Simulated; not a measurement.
# Ge_Si (−1) in a 108-atom cell of SiC (P6_3mc), part 2 of 2

One charge state (−1) of a substitutional impurity in SiC (P6_3mc), run in a cell of 108 host atoms with 1 Si taken out and 1 Ge put in.

Plane-wave PAW DFT, r2SCAN; relaxation and single points of a defect supercell at fixed charge in a uniform background.

So far: The starting structure; Relaxation, r2SCAN.

**3. Levels and charges at this geometry**

Level of this step: plane-wave PAW DFT, r2SCAN; single point of a charged defect supercell on the structure relaxed with r2SCAN; PAW set soft_1.

Defect states can disperse in a cell of this size, so the energy is taken again at a 2×2×2 shifted mesh, on the relaxed structure. This run also reports how far each state near the gap is spread, and the spin density at the nuclei.

The sampling is now a 2×2×2 shifted mesh.

qm1_M1.point/input.yaml reads:

```yaml
crystal:
  checkpoint: "../qm1_M1.relax.run"
  host: checkpoint
total_charge: -1
basis:
  ecutwfc: 500
  xc_grid: 2
hamiltonian:
  xc: r2scan
  pseudopotentials: { kind: paw, paw: { folder: soft_1 } }
kpoints:
  mp_grid: { grid: [2, 2, 2], shift: [0.5, 0.5, 0.5] }
magnetization:
  spin_polarized: true
  initial_magnetization: 1
  spin_locking: { lock_magnetization: hard }
scf:
  occupations: { method: fermi_dirac, width: 0.01 }
  max_iter: 60
output:
  forces: true
  eigenvalues: true
  charged_corrections:
    epsilon: [7.09, 7.09, 7.35]
    static_epsilon: [10.43, 10.43, 10.95]
    defect_position: [0.666667, 0.666667, 0.499722]
  eigenstates: { localisation: true }
  populations: true
  efg: {}
  band_densities: [{ bands: [v1, v1] }, { bands: [c1, c1] }]
  write_density: true
  write_potential: true
  volumetric_format: npy
checkpoint:
  read: "../qm1_M1.relax.run"
  write: "../qm1_M1.point.run"
  compress: false
  write_wavefunctions: false
  write_every: 100000
```

On the command line:

```bash
dft run input.yaml --threads 4 --pin off --max-ram 15073MiB --backend cpu --events-out ev --progress --plain --runs-dir out
```

Numbers of over 12 decimals in the logs are rounded to 6 here.

Log:

```text
[...]
crystal.checkpoint: the structure is that of <dir>, a `relax` run, at its step 5: its result, under r2scan at a charge of -1 e; 108 atoms read, 0 with a starting moment; crystal.structure_sha256 for this input is
[...]
Crystal: 108 atoms, lattice volume = 1116.095 Å³
Basis set: ecut = 500 eV, 28399 PW (Γ), exchange–correlation on 144×144×240 points (8 copies of the dense FFT grid, shifted against one another)
Bands: 330, of which v1, the nominal top of the filled ones, is band 222 counted from 1 (221 counted from 0)
Symmetry: 1 space group operations
[...]
k-points: 4 of 8 (time reversal used)
[...]
Stability of the state it starts from, as read at its close in the collinear treatment: not read, because the mixer in use, unlike msr1, does not test its closes by its own steps (another_mixer); its run was given moments
Starting moments: Σ|m| = 1 μB on 108 of 108 sites; this step starts from the density that it was given
[...]
SCF iter   1: F=—  HF=-51782.184223 eV  |F-HF|=—  |Δ(HF+E_count)|=         —  Δρ=1.54e-3 (↑1.47e-3 ↓1.54e-3)  dr2=7.03e-2  dr2_τ=1.13e-3  dr2_m=1.91e-3  M=1.000 μB ∫|m|=1.069 μB  β_m=1.20  ethr=1.61e-5  ⟨swp⟩=10.4  Hψ=19670  notcnv=0  defer=3
[...]
spin=Collinear: Kerker preconditioning applied to the charge; magnetization (m = ρ↑ − ρ↓) channel mixes plain (no charge-response kernel on spin).
SCF iter   2: F=—  HF=-51782.198028 eV  |F-HF|=—  |Δ(HF+E_count)|=   1.38e-2  Δρ=1.09e-3 (↑1.06e-3 ↓1.09e-3)  dr2=4.02e-2  dr2_τ=1.17e-4  dr2_m=1.19e-4  M=1.000 μB ∫|m|=1.085 μB  β_m=1.20  ethr=1.59e-5  ⟨swp⟩=6.5  Hψ=4818  notcnv=0  defer=2  κ⁻¹=1.0e0(r=1)
[...]
SCF iter  12: F=-51782.200639 eV  HF=-51782.200639 eV  |F-HF|=8.15e-10  |Δ(HF+E_count)|=   2.97e-9  Δρ=3.32e-7 (↑3.20e-7 ↓3.32e-7)  dr2=2.67e-9  dr2_τ=1.98e-11  dr2_m=1.00e-10  M=1.000 μB ∫|m|=1.104 μB  ethr=4.07e-12  ⟨swp⟩=7.0  Hψ=12583  notcnv=0
SCF 1 converged in 12 iterations: F = -51782.200639 eV  dr2 = 2.67e-9
[...]
this state was not tested for a lower state beside it, because the mixer in use, unlike msr1, does not test its closes by its own steps (another_mixer; see scf.mixing.algorithm and scf.lower_state_search)
SCF converged after 12 iterations
Magnetization: 1.0000 μB (222.0000 up, 221.0000 down)
Absolute magnetization: 1.1086 μB (∫|ρ↑−ρ↓|, with the PAW one-centre terms)
[...]
Per-site moments (μB) at R_I (Å): [(0.00205563, 0.776258), (0.00203439, 0.776585), (0.0031455, 0.776673), [... 105 left out ...]
Free energy (F): -51782.200639 eV
[...]
Internal energy: -51782.196791 eV  (E = F + TS)
E sigma→0 (E₀):  -51782.198715 eV
Entropy (-TS):   -0.003849 eV (-0.036 meV/atom)
Fermi energy:    12.177821 (↑ 12.222897, ↓ 10.778620) eV
[...]
--- Forces (eV/Å), atoms counted from 1 ---
  atom   1  Si     0.00089138     0.00247659     0.01714344
  atom   2  Si     0.03011750    -0.02490902     0.00180146
  [... 2 atoms left out ...]
  atom   5  Si     0.10044250    -0.03831524     0.12322945
  [... 23 atoms left out ...]
  atom  29  Si    -0.00235904    -0.00382960     0.01132774
  [... 29 atoms left out ...]
  atom  59  C      0.03343827     0.05753399    -0.01994407
  [... 11 atoms left out ...]
  atom  71  C     -0.09035388     0.03231815    -0.07647330
  [... 5 atoms left out ...]
  atom  77  Si     0.05933557    -0.03801086     0.11331401
  [... 11 atoms left out ...]
  atom  89  Si     0.00582437     0.00121713     0.01212610
  [... 8 atoms left out ...]
  atom  98  Si     0.01531182    -0.01801590    -0.01394057
  [... 2 atoms left out ...]
  atom 101  Ge     0.06605651    -0.03618919     0.09604474
  [... 2 atoms left out ...]
  atom 104  C      0.09088775    -0.03432460    -0.06501194
  [... 2 atoms left out ...]
  atom 107  C     -0.03195580    -0.05194105    -0.02467188
  [... 1 atom left out ...]
  max |Σ_I F_I| component: 7.75e-2 eV/Å
--- PAW observables at the nuclei: V_zz in 10²¹ V/m², potentials from the cell's mean, atoms counted from 1 ---
  [... 8 lines on atoms farther from the defect left out ...]
  atom   5  Si V_zz =    -0.290380   η = 0.4325   by run symmetry: allowed
            electrostatic potential = -1361.588814 V   contact ρ = 12850.766419 e/Å³   contact ρ_s (e/Å³): all electrons +0.009914, valence +0.009492
  [... 46 lines on atoms farther from the defect left out ...]
  atom  29  Si V_zz =    +0.299903   η = 0.5310   by run symmetry: allowed
[...]
atom  59  C  V_zz =    +0.877060   η = 0.1157   by run symmetry: allowed
[...]
atom  71  C  V_zz =    +0.846487   η = 0.1001   by run symmetry: allowed
[...]
atom  77  Si V_zz =    +0.280444   η = 0.1893   by run symmetry: allowed
[...]
atom  89  Si V_zz =    +0.296960   η = 0.5182   by run symmetry: allowed
[...]
atom  98  Si V_zz =    -0.214770   η = 0.4789   by run symmetry: allowed
[...]
atom 101  Ge V_zz =    +0.268655   η = 0.2964   by run symmetry: allowed
[...]
atom 104  C  V_zz =    +1.052699   η = 0.0194   by run symmetry: allowed
[...]
atom 107  C  V_zz =    +0.889772   η = 0.0859   by run symmetry: allowed
[...]
F Makov-Payne    = n/a  (the rows are of the electrons' constant alone; dft place-levels tells what screens the charge)
[...]
--- Band table (eV; the first three rows and the last of 8) ---
[...]
[... further k-points left out ...]
--- Löwdin populations: 108 sites ---
  site symbol       q [e]    m [muB]
     0     Si      2.9420     0.0087
     1     Si      2.9421     0.0088
  [... 2 atoms left out ...]
     4     Si      2.9520     0.0092
  [... 23 atoms left out ...]
    28     Si      2.9537     0.0108
  [... 29 atoms left out ...]
    58      C      4.9365     0.0046
  [... 11 atoms left out ...]
    70      C      4.9367     0.0039
  [... 5 atoms left out ...]
    76     Si      2.9527     0.0111
  [... 11 atoms left out ...]
    88     Si      2.9537     0.0108
  [... 8 atoms left out ...]
    97     Si      2.9409     0.0087
  [... 2 atoms left out ...]
   100     Ge     13.1734     0.0082
  [... 2 atoms left out ...]
   103      C      4.9427     0.0026
  [... 2 atoms left out ...]
   106      C      4.9365     0.0047
  [... 1 atom left out ...]
  spilling = 0.010191 (of n_electrons = 443.000000)
--- Band densities, each state counted as filled ---
  window                                       electrons  max residual (eV)  cut levels
  bands: [v1, v1]                    1.000000 + 1.000000             2.9e-4           0
  bands: [c1, c1]                    1.000000 + 1.000000             2.8e-4           0
```

Elapsed: 10 min, on 4 threads of Arm Neoverse V1, shared host; peak memory 9.3 GiB; 38 min of CPU time.

Under r2SCAN at a 2×2×2 shifted mesh the largest force component on this structure is 0.20 eV/Å, so it isn't at rest in these settings.

From eigenstates.tsv, first k-point; energies on the run's zero. The participation number counts the atoms that a state is spread over, of 108; bands count from 0.

```tsv
spin	band	energy (eV)	occupation	participation	largest share on	share
down	215	8.710	1.00	80.2	C35	0.02
down	216	8.849	1.00	73.2	C19	0.02
down	217	8.972	1.00	78.1	C72	0.02
down	218	8.985	1.00	77.1	C107	0.02
down	219	9.074	1.00	82.4	C71	0.02
down	220	9.208	1.00	82.3	C71	0.02
down	221	12.289	0.00	100.5	Si16	0.02
down	222	12.343	0.00	101.0	Si100	0.02
down	223	12.585	0.00	97.1	Si27	0.02
down	224	12.627	0.00	96.5	Si15	0.02
down	225	12.902	0.00	105.8	Si4	0.01
up	215	8.702	1.00	80.1	C35	0.02
up	216	8.840	1.00	73.0	C19	0.02
up	217	8.964	1.00	78.2	C72	0.02
up	218	8.977	1.00	77.3	C107	0.02
up	219	9.064	1.00	82.4	C71	0.02
up	220	9.203	1.00	82.3	C71	0.02
up	221	12.240	0.16	100.1	Si16	0.02
up	222	12.299	0.00	100.7	Si100	0.02
up	223	12.534	0.00	96.7	Si27	0.02
up	224	12.582	0.00	96.0	Si15	0.02
up	225	12.857	0.00	105.8	Si4	0.01
```

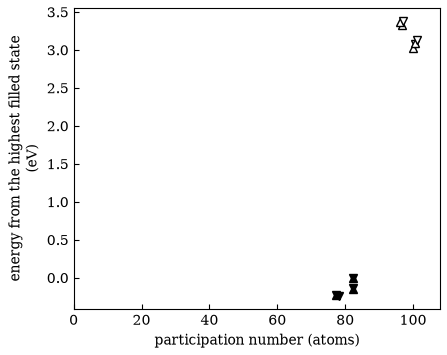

States next to the filling edge at the first k-point: energy against spread. Filled marks are occupied, open marks empty; triangles up and down are the spins.

Löwdin populations of the atoms near the centre, and their excess over far atoms of the same element, which can also hold differences between inequivalent host sites (the log counts sites from 0):

```tsv
atom	distance from the centre (Å)	electrons	excess
Ge101	0.01	13.173	-
C107	1.94	4.937	-0.046
C71	1.96	4.937	-0.046
C59	1.96	4.936	-0.046
C104	1.96	4.943	-0.040
Si29	3.08	2.954	0.001
Si5	3.08	2.952	-0.001
Si89	3.08	2.954	0.001
```

The atoms' spheres hold 0.18 of the 1 μB, none over 0.01 μB.

Isotropic hyperfine couplings from the contact spin densities (Fermi contact term with core polarisation, no dipolar part), the largest:

```tsv
atom	isotope	distance from the centre (Å)	contact spin density (e/Å³)	A (MHz)
C58	13C	4.77	0.0850	14.2
C106	13C	4.76	0.0847	14.1
C81	13C	5.66	0.0824	13.7
C21	13C	5.66	0.0823	13.7
C10	13C	6.44	0.0822	13.7
C9	13C	5.65	0.0818	13.6
C84	13C	8.36	0.0818	13.6
C24	13C	8.37	0.0814	13.6
C107	13C	1.94	0.0809	13.5
C59	13C	1.96	0.0806	13.4
```

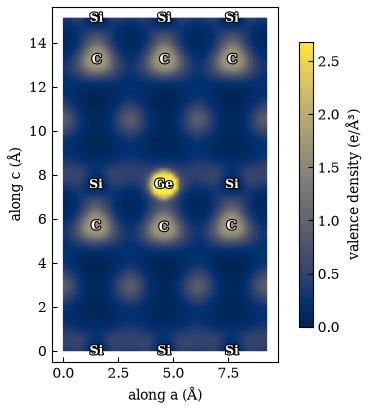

Valence density in the ac plane at fractional y = 0.667, through the centre, with atoms of Si and C and Ge within 0.45 Å of it. It is the smooth field of the valence electrons, not physical close to the nuclei.

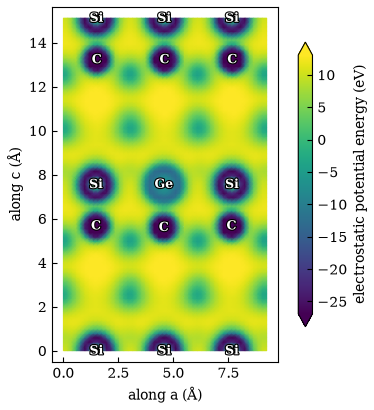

Electrostatic potential energy in the ac plane at fractional y = 0.667, through the centre, with atoms of Si and C and Ge within 0.45 Å of it. With pseudopotentials it is smooth inside the atoms' cores, unlike the true potential.

From the caveats of place-levels on the r2SCAN run of this state at a 2×2×2 shifted mesh, each cut to its opening words:

- charge −1 (1 μB): it parts from the run at its places by a charge that spreads by about 3.9 Å along one vector (1.4 Å or more is wide), by its potential at epsilon [7.09, 7.09, [...]
- charge −1 (1 μB): a band-filling correction moves a carrier to the host's band edge, which changes its energy by -0.383 eV
- charge −1 (1 μB): its alignment with the host at atomic sites is doubtful: the mean over the far sites moves by -0.0856 eV from their farther parts to their nearer, more than [...]
- charge −1 (1 μB): the host's ions (past the first shell or, of a walk that freed a part, those that it held) aren't shown at rest: they stand up to 0.025 Å off their sites, 0.62 [...]
- charge −1 (1 μB): its sublattices stand up to 0.0112 Å off the host's, which by the two runs' forces adds about +0.02 eV to its energy against the host's, and moves the band [...]
- charge −1 (1 μB): its moments are held at its close (magnetization.spin_locking), by a field of 0.045 eV a Bohr magneton, and its energy and levels are of the state that this [...]
- charge −1 (1 μB): flagged: stability check not made

**4. What came out**

```json
{
 "charge": "−1",
 "total moment": "1.00 μB, locked in the input",
 "energy gained in the first finished relaxation of this state as set up": "3.69 eV, from the randomly displaced start",
 "largest displacement from the ideal sites": "0.07 Å",
 "neighbours of Ge101": "C 1.95, C 1.96, C 1.96, C 1.96, Si 3.09, Si 3.09, Si 3.09, Si 3.09, Si 3.09, Si 3.09, Si 3.09, Si 3.10, Si 3.10, Si 3.11 Å",
 "move of Ge101 off its site": "0.01 Å",
 "states at the filling edge": "filled in part"
}
```

**Reading.** At charge −1 the cell relaxes by 3.69 eV from its start (a figure that depends in part on that start) in its first finished relaxation; after the last one (r2SCAN) atoms stand up to 0.07 Å from the ideal sites. place-levels (r2SCAN) holds charge −1 at 1 μB, and puts (0/−1) at 2.40 eV (with band filling) above the valence top, with a gap of 2.37 eV. The energy fell by 3.695 eV from the randomly displaced start; against the sites as typed, C104 ends farthest off, by 0.07 Å, once the mean shift is taken out. Against a neutral run at the same places, place-levels reads the difference in charge as wide (3.86 Å where it is widest against the cell, wide from 1.39 Å); the carrier so read can be that of either run. Under r2SCAN at a 2×2×2 shifted mesh, some levels at the filling edge are filled in part, under a smearing of 0.01 eV. Under r2SCAN at a 2×2×2 shifted mesh, the place-levels run that reads this state adds a band-filling term of -0.38 eV, which it does where it finds carriers beyond a band edge of the host. Under r2SCAN the spin or a carrier reads as spread out; as far as it is, those hyperfine couplings shrink as the cell grows and aren't those of a centre alone. Limits: r2SCAN makes the gap too small and tends to spread out bound carriers; force components of up to 0.20 eV/Å remain in a run at the final settings.

[Logs are printed without paths, hosts, clocks, repeated set-up lines and the standing remarks that a program may print on its own settings, such as how far it seeks lower states.]

[Hosts, paths, dates, database ids (printed as entryN), source tags and the programs' standing remarks are cut or masked in the printed files.]

[A defect's name tells the site on which it was built; relaxed atoms can leave that site.]

[For some hosts the program warned that the k-mesh of the response run may be too coarse for force constants and the static dielectric constant; such warnings are not shown here.]
